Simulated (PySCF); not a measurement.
# U⁷⁰⁺, U⁷¹⁺: ionisation energy in even-tempered 17s13p7d4f3g, part 2 of 2

Wanted: the ionisation energy of uranium, up a ladder of methods.

PySCF 2.14.0; even-tempered 17s13p7d4f3g, scalar relativity by spin-free X2C-1e. The scripts are equivalent inputs of a driver's runs. The steps go on from the part before.

### 3 U⁷¹⁺, method by method

Level: UHF.

Contents of input.py:

```python
from pyscf import gto, scf, dft, mp, cc
mol = gto.M(atom="U 0 0 0", charge=71, spin=3, symmetry="D2h",
            basis=gto.etbs([(0, 17, 23, 2.5), (1, 13, 30, 2.5), (2, 7, 30, 2.5), (3, 4, 110, 2.7), (4, 3, 160, 2.7)]),
            nucmod="G")
mf = scf.UHF(mol).sfx2c1e()
mf.irrep_nelec = {'Ag': (3, 3), 'B1g': (1, 0), 'B2g': (1, 0), 'B3g': (1, 0), 'B1u': (2, 2), 'B2u': (2, 2), 'B3u': (2, 2)}
mf.kernel()
```

Standard output:

```text
damping factor = 0
level_shift factor = 0
DIIS = <class 'pyscf.scf.diis.CDIIS'>
diis_start_cycle = 1
diis_space = 10
diis_damp = 0
SCF conv_tol = 1e-09
SCF conv_tol_grad = None
number electrons alpha = 12  beta = 9
cycle= 1 E= -22284.1757272836  delta_E= -0.0106  |g|= 0.0477  |ddm|= 0.00654
cycle= 2 E= -22284.1757340262  delta_E= -6.74e-06  |g|= 0.00127  |ddm|= 0.000189
cycle= 3 E= -22284.1757340314  delta_E= -5.18e-09  |g|= 5.18e-06  |ddm|= 5.6e-06
cycle= 4 E= -22284.1757340313  delta_E= 2.18e-11  |g|= 7.83e-08  |ddm|= 3.01e-08
converged SCF energy = -22284.1757340313  <S^2> = 3.7500772  2S+1 = 4.0000386
```

CPU time 20 s on a shared host, the integrals not counted.

The occupied shells:

```csv
shell,electrons,mean orbital energy (eV),spread (eV),rms radius (bohr)
1s α,1,-122021.3,0,0.0153
1s β,1,-122020.6,0,0.0153
2s α,1,-27483.5,0,0.0614
2s β,1,-27448.8,0,0.0614
2p α,3,-23941.8,0,0.0578
2p β,3,-23904.1,0,0.0578
3s α,1,-10573.4,0,0.151
3s β,1,-10529.3,0,0.151
3p α,3,-9543.3,0,0.154
3p β,3,-9491.2,0,0.154
3d α,3,-8734.2,0,0.138
```

⟨S²⟩ = 3.750, ⟨L²⟩ = 12.00.

Spin-orbit constants on these orbitals (cm⁻¹; bare nucleus, screened nucleus, mean field): 3d 747200, 666000, 661200. To first order in LS coupling the lowest level has J = 3/2 and lies 164 eV below the centre of the term.

Spin-orbit coupling is strong in this species (close to jj coupling), so the high-spin LS determinant is a model state, not a physical level.

Level: LDA.

input.py differs from the last one in:

```diff
@@ -4,3 +4,3 @@
             nucmod="G")
-mf = scf.UHF(mol).sfx2c1e()
+mf = dft.UKS(mol, xc="LDA,VWN").sfx2c1e()
 mf.irrep_nelec = {'Ag': (3, 3), 'B1g': (1, 0), 'B2g': (1, 0), 'B3g': (1, 0), 'B1u': (2, 2), 'B2u': (2, 2), 'B3u': (2, 2)}
```

Standard output:

```text
damping factor = 0
level_shift factor = 0
DIIS = <class 'pyscf.scf.diis.CDIIS'>
diis_start_cycle = 1
diis_space = 10
diis_damp = 0
SCF conv_tol = 1e-09
SCF conv_tol_grad = None
number electrons alpha = 12  beta = 9
XC functionals = LDA,VWN
    P. A. M. Dirac.,  Math. Proc. Cambridge Philos. Soc. 26, 376 (1930)
    F. Bloch.,  Z. Phys. 57, 545 (1929)
    S. H. Vosko, L. Wilk, and M. Nusair.,  Can. J. Phys. 58, 1200 (1980)
cycle= 1 E= -22271.4201414745  delta_E= -0.0299  |g|= 0.0989  |ddm|= 0.0259
cycle= 2 E= -22271.4201476185  delta_E= -6.14e-06  |g|= 0.00513  |ddm|= 0.000377
cycle= 3 E= -22271.4201476563  delta_E= -3.78e-08  |g|= 0.000156  |ddm|= 3.35e-05
cycle= 4 E= -22271.4201476564  delta_E= -7.28e-11  |g|= 1.48e-06  |ddm|= 1.49e-06
converged SCF energy = -22271.4201476564  <S^2> = 3.7500127  2S+1 = 4.0000063
```

CPU time 2.8 s on a shared host, the integrals not counted.

Level: PBE.

input.py differs from the last one in:

```diff
@@ -4,3 +4,3 @@
             nucmod="G")
-mf = dft.UKS(mol, xc="LDA,VWN").sfx2c1e()
+mf = dft.UKS(mol, xc="PBE").sfx2c1e()
 mf.irrep_nelec = {'Ag': (3, 3), 'B1g': (1, 0), 'B2g': (1, 0), 'B3g': (1, 0), 'B1u': (2, 2), 'B2u': (2, 2), 'B3u': (2, 2)}
```

Standard output:

```text
damping factor = 0
level_shift factor = 0
DIIS = <class 'pyscf.scf.diis.CDIIS'>
diis_start_cycle = 1
diis_space = 10
diis_damp = 0
SCF conv_tol = 1e-09
SCF conv_tol_grad = None
number electrons alpha = 12  beta = 9
XC functionals = PBE
    J. P. Perdew, K. Burke, and M. Ernzerhof.,  Phys. Rev. Lett. 77, 3865 (1996)
    J. P. Perdew, K. Burke, and M. Ernzerhof.,  Phys. Rev. Lett. 78, 1396 (1997)
    J. P. Perdew, K. Burke, and M. Ernzerhof.,  Phys. Rev. Lett. 77, 3865 (1996)
    J. P. Perdew, K. Burke, and M. Ernzerhof.,  Phys. Rev. Lett. 78, 1396 (1997)
cycle= 1 E= -22288.2191122896  delta_E= -0.0271  |g|= 0.0358  |ddm|= 0.0176
cycle= 2 E= -22288.2191127016  delta_E= -4.12e-07  |g|= 0.000727  |ddm|= 0.000127
cycle= 3 E= -22288.2191127026  delta_E= -9.68e-10  |g|= 5.04e-05  |ddm|= 6.56e-06
cycle= 4 E= -22288.2191127026  delta_E= -7.28e-12  |g|= 4.43e-07  |ddm|= 4.36e-07
converged SCF energy = -22288.2191127026  <S^2> = 3.750018  2S+1 = 4.000009
```

It used 3.5 s of CPU time after the integrals (shared host).

Level: PBE0.

input.py differs from the last one in:

```diff
@@ -4,3 +4,3 @@
             nucmod="G")
-mf = dft.UKS(mol, xc="PBE").sfx2c1e()
+mf = dft.UKS(mol, xc="PBE0").sfx2c1e()
 mf.irrep_nelec = {'Ag': (3, 3), 'B1g': (1, 0), 'B2g': (1, 0), 'B3g': (1, 0), 'B1u': (2, 2), 'B2u': (2, 2), 'B3u': (2, 2)}
```

Standard output:

```text
damping factor = 0
level_shift factor = 0
DIIS = <class 'pyscf.scf.diis.CDIIS'>
diis_start_cycle = 1
diis_space = 10
diis_damp = 0
SCF conv_tol = 1e-09
SCF conv_tol_grad = None
number electrons alpha = 12  beta = 9
XC functionals = PBE0
    C. Adamo and V. Barone.,  J. Chem. Phys. 110, 6158 (1999)
    M. Ernzerhof and G. E. Scuseria.,  J. Chem. Phys. 110, 5029 (1999)
cycle= 1 E= -22287.4691476061  delta_E= -0.0169  |g|= 0.029  |ddm|= 0.0132
cycle= 2 E= -22287.4691482981  delta_E= -6.92e-07  |g|= 0.000522  |ddm|= 0.000167
cycle= 3 E= -22287.4691482985  delta_E= -4.66e-10  |g|= 3.33e-05  |ddm|= 3.96e-06
cycle= 4 E= -22287.4691482985  delta_E= -7.28e-12  |g|= 6.89e-07  |ddm|= 2.72e-07
converged SCF energy = -22287.4691482985  <S^2> = 3.7500283  2S+1 = 4.0000141
```

It used 6.3 s of CPU time after the integrals (shared host).

Level: r2SCAN.

input.py differs from the last one in:

```diff
@@ -4,3 +4,3 @@
             nucmod="G")
-mf = dft.UKS(mol, xc="PBE0").sfx2c1e()
+mf = dft.UKS(mol, xc="R2SCAN").sfx2c1e()
 mf.irrep_nelec = {'Ag': (3, 3), 'B1g': (1, 0), 'B2g': (1, 0), 'B3g': (1, 0), 'B1u': (2, 2), 'B2u': (2, 2), 'B3u': (2, 2)}
```

Standard output:

```text
damping factor = 0
level_shift factor = 0
DIIS = <class 'pyscf.scf.diis.CDIIS'>
diis_start_cycle = 1
diis_space = 10
diis_damp = 0
SCF conv_tol = 1e-09
SCF conv_tol_grad = None
number electrons alpha = 12  beta = 9
XC functionals = R2SCAN
    J. W. Furness, A. D. Kaplan, J. Ning, J. P. Perdew, and J. Sun.,  J. Phys. Chem. Lett. 11, 8208-8215 (2020)
    J. W. Furness, A. D. Kaplan, J. Ning, J. P. Perdew, and J. Sun.,  J. Phys. Chem. Lett. 11, 9248-9248 (2020)
    J. W. Furness, A. D. Kaplan, J. Ning, J. P. Perdew, and J. Sun.,  J. Phys. Chem. Lett. 11, 8208-8215 (2020)
    J. W. Furness, A. D. Kaplan, J. Ning, J. P. Perdew, and J. Sun.,  J. Phys. Chem. Lett. 11, 9248-9248 (2020)
cycle= 1 E= -22287.818517916  delta_E= -0.0172  |g|= 0.0391  |ddm|= 0.0135
cycle= 2 E= -22287.8185189675  delta_E= -1.05e-06  |g|= 0.00102  |ddm|= 0.000183
cycle= 3 E= -22287.8185189689  delta_E= -1.35e-09  |g|= 5.72e-05  |ddm|= 6.17e-06
cycle= 4 E= -22287.8185189689  delta_E= -1.82e-11  |g|= 1.06e-06  |ddm|= 4.4e-07
converged SCF energy = -22287.8185189689  <S^2> = 3.7500389  2S+1 = 4.0000195
```

It used 9.6 s of CPU time after the integrals (shared host).

Level: M06-L.

input.py differs from the last one in:

```diff
@@ -4,3 +4,3 @@
             nucmod="G")
-mf = dft.UKS(mol, xc="R2SCAN").sfx2c1e()
+mf = dft.UKS(mol, xc="M06L").sfx2c1e()
 mf.irrep_nelec = {'Ag': (3, 3), 'B1g': (1, 0), 'B2g': (1, 0), 'B3g': (1, 0), 'B1u': (2, 2), 'B2u': (2, 2), 'B3u': (2, 2)}
```

Standard output:

```text
damping factor = 0
level_shift factor = 0
DIIS = <class 'pyscf.scf.diis.CDIIS'>
diis_start_cycle = 1
diis_space = 10
diis_damp = 0
SCF conv_tol = 1e-09
SCF conv_tol_grad = None
number electrons alpha = 12  beta = 9
XC functionals = M06L
    Y. Zhao and D. G. Truhlar.,  J. Chem. Phys. 125, 194101 (2006)
    Y. Zhao and D. G. Truhlar.,  J. Chem. Phys. 125, 194101 (2006)
    Y. Zhao and D. G. Truhlar.,  Theor. Chem. Acc. 120, 215 (2008)
cycle= 1 E= -22286.5081184255  delta_E= -0.0133  |g|= 0.427  |ddm|= 0.0225
cycle= 2 E= -22286.5081189063  delta_E= -4.81e-07  |g|= 0.00766  |ddm|= 0.00014
cycle= 3 E= -22286.5081189066  delta_E= -2.47e-10  |g|= 3.26e-05  |ddm|= 3.02e-06
cycle= 4 E= -22286.5081189066  delta_E= -2.18e-11  |g|= 2.29e-06  |ddm|= 2.58e-07
converged SCF energy = -22286.5081189066  <S^2> = 3.7500411  2S+1 = 4.0000206
```

CPU time 9.5 s on a shared host, the integrals not counted.

Level: TPSSh.

input.py differs from the last one in:

```diff
@@ -4,3 +4,3 @@
             nucmod="G")
-mf = dft.UKS(mol, xc="M06L").sfx2c1e()
+mf = dft.UKS(mol, xc="TPSSH").sfx2c1e()
 mf.irrep_nelec = {'Ag': (3, 3), 'B1g': (1, 0), 'B2g': (1, 0), 'B3g': (1, 0), 'B1u': (2, 2), 'B2u': (2, 2), 'B3u': (2, 2)}
```

Standard output:

```text
damping factor = 0
level_shift factor = 0
DIIS = <class 'pyscf.scf.diis.CDIIS'>
diis_start_cycle = 1
diis_space = 10
diis_damp = 0
SCF conv_tol = 1e-09
SCF conv_tol_grad = None
number electrons alpha = 12  beta = 9
XC functionals = TPSSH
    V. N. Staroverov, G. E. Scuseria, J. Tao, and J. P. Perdew.,  J. Chem. Phys. 119, 12129 (2003)
cycle= 1 E= -22287.8797960904  delta_E= -0.0147  |g|= 0.0329  |ddm|= 0.0138
cycle= 2 E= -22287.8797966143  delta_E= -5.24e-07  |g|= 0.000522  |ddm|= 0.000118
cycle= 3 E= -22287.8797966145  delta_E= -2.51e-10  |g|= 2.42e-05  |ddm|= 2.54e-06
converged SCF energy = -22287.8797966145  <S^2> = 3.7500263  2S+1 = 4.0000131
```

CPU time 9.8 s on a shared host, the integrals not counted.

Level: MP2 (outer shells).

input.py differs from the last one in:

```diff
@@ -4,4 +4,5 @@
             nucmod="G")
-mf = dft.UKS(mol, xc="TPSSH").sfx2c1e()
+mf = scf.UHF(mol).sfx2c1e()
 mf.irrep_nelec = {'Ag': (3, 3), 'B1g': (1, 0), 'B2g': (1, 0), 'B3g': (1, 0), 'B1u': (2, 2), 'B2u': (2, 2), 'B3u': (2, 2)}
 mf.kernel()
+mp.UMP2(mf, frozen=5).kernel()
```

This step left no log, only its results.

It used 5.7 s of CPU time after the integrals (shared host).

With 11 electrons correlated, the MP2 correlation energy is -0.49172 hartree (-0.14521 same spin, -0.34651 opposite spin); the SCS form gives -0.46421. Largest pairs of shells: 3p-3p -0.2229, 3p-3d -0.1552, 3s-3p -0.0552, 3s-3d -0.0280, 3d-3d -0.0202.

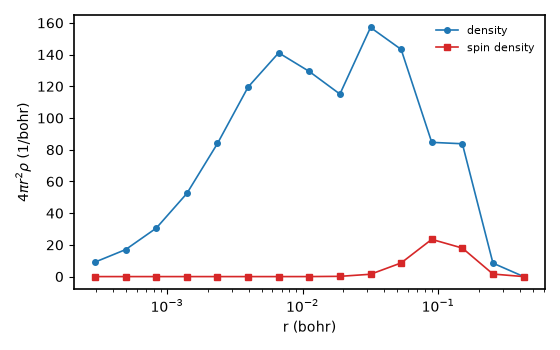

Radial density 4πr²ρ of U⁷¹⁺ at UHF, without picture-change correction, at 15 stored radii joined by straight lines.

### 4 How the shells move

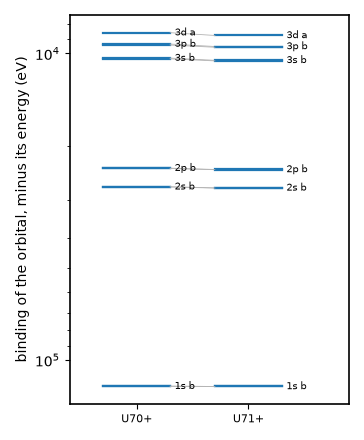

Hartree-Fock orbital energies of the states on a logarithmic scale (a, b: spin up and down; * marks an excited configuration).

### 5 The energy differences

Ionisation energy: U⁷⁰⁺ [Ar] 3d4 (5D) → U⁷¹⁺ [Ar] 3d3 (4F).

```csv
method,value (eV),less the reference (eV),"CPU time, both states (s)"
UHF,8546.4,-103.6,41
LDA,8543.6,-106.4,5.6
PBE,8542.5,-107.5,7.2
PBE0,8544.0,-106.0,13
r2SCAN,8542.7,-107.3,19
M06-L,8545.7,-104.3,19
TPSSh,8541.3,-108.7,22
MP2 (outer shells),8546.8,-103.2,53
SCS-MP2 (outer shells),8546.3,-103.7,53
```

Reference: 8650 ± 60 eV (theoretical estimate listed by NIST; NIST Atomic Spectra Database, ionization energies). Spin-orbit coupling is strong in these open shells (close to jj coupling). The scalar numbers leave it out, so it can dominate the gap to the real levels. For this ion Breit and QED terms and the two-electron picture change, all absent here, are large against electron correlation.

Times are CPU seconds on a shared host without the integrals; correlated rows include their Hartree-Fock run, whose time holds the symmetry-adapted start and any spin-orbit constants, while functionals begin from orbitals already made.

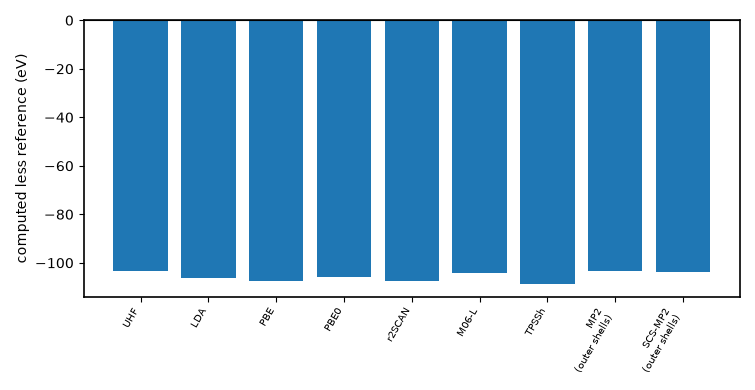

Computed less reference values by method, where the reference is not like for like or is itself uncertain.

### 6 Outcome

What follows sums up all 2 parts.

| quantity | value |
| --- | --- |
| ionisation energy, U⁷⁰⁺ | UHF 8546.4, MP2 (outer shells) 8546.8 eV; reference 8650 ± 60 |

In words: The methods span 5.486 eV, from TPSSh (8541.3) to MP2 (outer shells) (8546.8). The reference is uncertain or not like for like (spin-orbit coupling or other relativistic terms), so no ranking of close methods is drawn. All values hold for this basis alone; no basis-set limit was taken.
